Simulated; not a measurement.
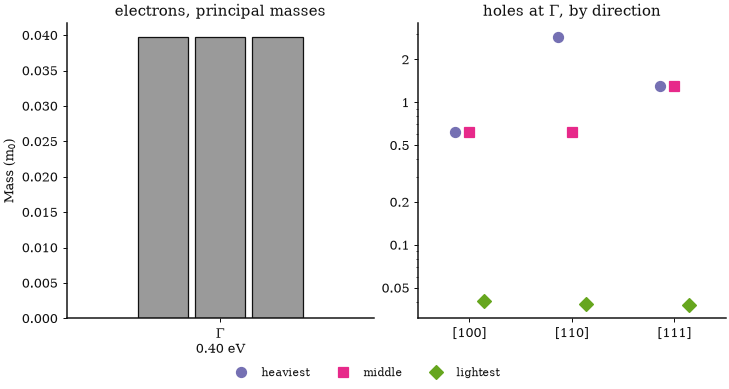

Effective masses at the band extrema of zincblende CdSe, space group F-43m (No. 216), 2 atoms in the primitive cell, in a cell relaxed beforehand (cubic a = 6.008 Å), in units of the free-electron mass, from finite differences of the levels. Left, the three principal masses of each conduction valley, with its energy above the valence top; right, the masses of the bands that meet at the valence top.

LDA, all-electron LAPW, no spin polarisation, no spin-orbit coupling, 6×6×6 k mesh.

What are the masses of the lowest valley?

Answer. It lies at Γ, 0.40 eV above the valence top, and is isotropic with m* = 0.0397.

How do the hole masses depend on direction?

Answer. Along [100] 0.622, 0.622 and 0.0405; along [110] 2.89, 0.622 and 0.0386; along [111] 1.3, 1.3 and 0.038.

Spin-orbit coupling is left out, which matters for Se. LDA, GGA and most meta-GGA functionals understate gaps. The usual form of CdSe is wurtzite, though both occur. Without spin-orbit coupling the bands that meet at the top aren't the heavy and light holes of experiment. An understated gap makes light masses too light.

Run time: a run of the calculation behind this (2 atoms in its input) took 11 s of wall time on one thread of Arm Neoverse V2, with a peak memory of 0.25 GiB. Command: `dft run input.yaml --threads 1 --pin off --max-ram 3072MiB --backend cpu --events-out ev --progress --plain --runs-dir out`. The host was shared with other jobs. The program was a development build.
